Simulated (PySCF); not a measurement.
# RbN (triplet) at other levels of theory, part 2 of 2

PySCF 2.14.0; each run moves one setting of the base script, with the edits that it forces.

### Step 7. Pw6b95 (UKS)

Variant 5 changes functional: none (Hartree–Fock) → pw6b95; SCF type: UHF → UKS; step after the SCF: mp2 → analyze.

input.py

```python
from pyscf import gto, dft

mol = gto.M(
    atom='Rb 0 0 0; N 0 0 2.443',
    basis='crenbl',
    ecp={'Rb': 'crenbl', 'N': 'crenbl'},
    charge=0,
    spin=2,
    verbose=4,
)
mf = dft.UKS(mol, xc='pw6b95')
mf.kernel()
mf.mulliken_pop()
mf.dip_moment()
print('orbital energies (hartree):', [e[max(0, n-3):n+3].round(4) for e, n in zip(mf.mo_energy, mol.nelec)])
```

Launch:

```console
OMP_NUM_THREADS=1 python input.py
```

The log of the run:

```text
PySCF version 2.14.0

[INPUT] verbose = 4
[INPUT] num. atoms = 2
[INPUT] num. electrons = 14
[INPUT] charge = 0
[INPUT] spin (= nelec alpha-beta = 2S) = 2
[INPUT] symmetry False subgroup None
[INPUT] Mole.unit = angstrom
[INPUT] Symbol           X                Y                Z      unit          X                Y                Z       unit  Magmom
[INPUT]  1 Rb     0.000000000000   0.000000000000   0.000000000000 AA    0.000000000000   0.000000000000   0.000000000000 Bohr   0.0
[INPUT]  2 N      0.000000000000   0.000000000000   2.443000000000 AA    0.000000000000   0.000000000000   4.616600922312 Bohr   0.0

nuclear repulsion = 9.74743122857143
number of shells = 18
number of NR pGTOs = 36
number of NR cGTOs = 36
basis = crenbl
ecp = {'Rb': 'crenbl', 'N': 'crenbl'}

******** <class 'pyscf.dft.uks.UKS'> ********
method = UKS
initial guess = minao
damping factor = 0
level_shift factor = 0
DIIS = <class 'pyscf.scf.diis.CDIIS'>
diis_start_cycle = 1
diis_space = 8
diis_damp = 0
SCF conv_tol = 1e-09
SCF conv_tol_grad = None
SCF max_cycles = 50
direct_scf = True
direct_scf_tol = 1e-13
number electrons alpha = 8  beta = 6
XC library pyscf.dft.libxc version 7.0.0
    S. Lehtola, C. Steigemann, M. J.T. Oliveira, and M. A.L. Marques.,  SoftwareX 7, 1–5 (2018)
XC functionals = pw6b95
    Y. Zhao and D. G. Truhlar.,  J. Phys. Chem. A 109, 5656 (2005)
radial grids:
    Treutler-Ahlrichs [JCP 102, 346 (1995); DOI:10.1063/1.469408] (M4) radial grids

becke partition: Becke, JCP 88, 2547 (1988); DOI:10.1063/1.454033
pruning grids: <function nwchem_prune>
grids dens level: 3
symmetrized grids: False
atomic radii adjust function: <function treutler_atomic_radii_adjust>
small_rho_cutoff = 0
Set gradient conv threshold to 3.16228e-05
tot grids = 35816
init E= -21.945817587616
[... the frontier-level lines of each cycle are left out ...]

cycle= 1 E= -33.7543242840016  delta_E= -11.8  |g|= 0.293  |ddm|= 10.1
cycle= 2 E= -32.7839788935735  delta_E= 0.97  |g|= 0.815  |ddm|= 1.91
cycle= 3 E= -33.7883515822351  delta_E=   -1  |g|= 0.146  |ddm|= 1.93
cycle= 4 E= -33.8039681379267  delta_E= -0.0156  |g|= 0.0513  |ddm|= 0.305
cycle= 5 E= -33.8076923810297  delta_E= -0.00372  |g|= 0.0139  |ddm|= 0.168
cycle= 6 E= -33.8078265920516  delta_E= -0.000134  |g|= 0.013  |ddm|= 0.0369
cycle= 7 E= -33.8079572203062  delta_E= -0.000131  |g|= 0.0069  |ddm|= 0.0207
cycle= 8 E= -33.8080106103024  delta_E= -5.34e-05  |g|= 0.00308  |ddm|= 0.0175
cycle= 9 E= -33.8080268101746  delta_E= -1.62e-05  |g|= 0.000519  |ddm|= 0.0166
cycle= 10 E= -33.8080274917036  delta_E= -6.82e-07  |g|= 0.000256  |ddm|= 0.00184
cycle= 11 E= -33.8080280284289  delta_E= -5.37e-07  |g|= 0.000206  |ddm|= 0.00113
cycle= 12 E= -33.8080281708323  delta_E= -1.42e-07  |g|= 0.000204  |ddm|= 0.000299
cycle= 13 E= -33.8080139672534  delta_E= 1.42e-05  |g|= 0.00139  |ddm|= 0.0375
cycle= 14 E= -33.8080121847817  delta_E= 1.78e-06  |g|= 0.000949  |ddm|= 0.00855
cycle= 15 E= -33.8080148867933  delta_E= -2.7e-06  |g|= 0.000334  |ddm|= 0.0119
cycle= 16 E= -33.8080107804142  delta_E= 4.11e-06  |g|= 0.000488  |ddm|= 0.0365
cycle= 17 E= -33.8080108101234  delta_E= -2.97e-08  |g|= 0.000183  |ddm|= 0.00302
cycle= 18 E= -33.8080107658552  delta_E= 4.43e-08  |g|= 3.83e-05  |ddm|= 0.0043
cycle= 19 E= -33.8080107663587  delta_E= -5.03e-10  |g|= 1.58e-05  |ddm|= 0.000118
Extra cycle  E= -33.8080107660564  delta_E= 3.02e-10  |g|= 2.96e-05  |ddm|= 6.3e-05
converged SCF energy = -33.8080107660564  <S^2> = 2.066068  2S+1 = 3.0437267
 ** Mulliken pop       alpha | beta **
pop of  0 Rb 4s       -0.79126 | -0.77643
pop of  0 Rb 5s        1.06935 | 1.04916
pop of  0 Rb 6s        0.71902 | 0.72078
pop of  0 Rb 7s        0.04856 | 0.01779
pop of  0 Rb 8s       -0.01368 | -0.00226
pop of  0 Rb 4px      -0.02542 | -0.02555
pop of  0 Rb 4py      -0.02538 | -0.02533
pop of  0 Rb 4pz      -0.02592 | -0.02541
pop of  0 Rb 5px       0.59186 | 0.59409
pop of  0 Rb 5py       0.59102 | 0.58997
pop of  0 Rb 5pz       0.59934 | 0.59067
pop of  0 Rb 6px       0.42864 | 0.42770
pop of  0 Rb 6py       0.42923 | 0.42975
pop of  0 Rb 6pz       0.42550 | 0.42956
pop of  0 Rb 7px       0.03788 | 0.11640
pop of  0 Rb 7py       0.03120 | 0.05420
pop of  0 Rb 7pz       0.01158 | 0.00993
pop of  0 Rb 8px      -0.00232 | 0.01316
pop of  0 Rb 8py      -0.00230 | 0.00493
pop of  0 Rb 8pz       0.00158 | 0.00032
pop of  1 N 2s       -0.03045 | -0.02747
pop of  1 N 3s        0.49869 | 0.44739
pop of  1 N 4s        0.16510 | 0.10619
pop of  1 N 5s        0.35913 | 0.45570
pop of  1 N 2px       0.01525 | 0.00754
pop of  1 N 2py       0.01552 | 0.00321
pop of  1 N 2pz       0.01592 | 0.00007
pop of  1 N 3px       0.16848 | 0.08766
pop of  1 N 3py       0.17161 | 0.03728
pop of  1 N 3pz       0.17539 | 0.00088
pop of  1 N 4px       0.39262 | 0.20189
pop of  1 N 4py       0.40322 | 0.08589
pop of  1 N 4pz       0.41567 | 0.00356
pop of  1 N 5px       0.39299 | 0.27878
pop of  1 N 5py       0.38588 | 0.11844
pop of  1 N 5pz       0.35649 | -0.00044
In total             8.00000 | 6.00000
 ** Mulliken atomic charges   ( Nelec_alpha | Nelec_beta ) **
charge of  0Rb =      0.70810  (     4.09848      4.19342 )
charge of  1N =     -0.70810  (     3.90152      1.80658 )
Dipole moment(X, Y, Z, Debye):  0.00000, -0.00000, -8.83503
orbital energies (hartree): [array([-0.2025, -0.2012, -0.1565, -0.0571, -0.0041, -0.0036]), array([-0.6591, -0.4789, -0.0874, -0.06  , -0.0101, -0.0023])]
```

Wall time 4.1 s (1 thread of Arm Neoverse V2, shared host); peak memory 0.18 GiB.

Outcome: E(SCF) = -33.808011 Eh, ⟨S²⟩ = 2.066, μ = 8.84 D.

### Step 8. Side by side

This closing draws on all 2 parts.

```tsv
run	E(SCF) (hartree)	from base (eV)	cycles	gap, α spin (eV)	SCF dipole (D)	after the SCF
base	-33.345461	0	12	7.72	9.83	MP2 correlation -2.400 eV
stability test	-33.345461	0.0000	12	7.72	9.83	stable
TDA	-33.345461	0.0000	12	7.72	9.83	lowest root found 0.10 eV
lc_wpbe (UKS)	-33.852605	not comparable	26	5.76	9.99	n/a
SCF alone	-33.345461	0.0000	12	7.72	9.83	n/a
pw6b95 (UKS)	-33.808011	not comparable	19	2.70	8.84	n/a
```

Wall time on 1 thread of Arm Neoverse V2, shared host, start-up included: base 0.77 s; stability test 0.97 s; TDA 1.1 s; lc_wpbe (UKS) 3.7 s; SCF alone 0.59 s; pw6b95 (UKS) 4.1 s.

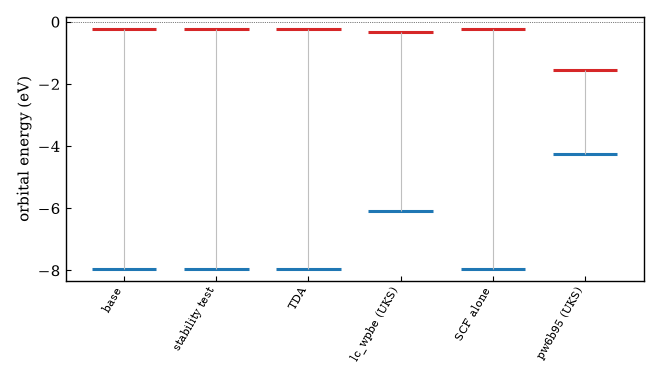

Highest filled (blue) and lowest empty (red) level of each run. Open-shell runs show the α spin alone.

Total energies of different functionals can't be compared with each other; differences within one functional can. The dearest run is “pw6b95 (UKS)”, at 4.1 s against 0.77 s.
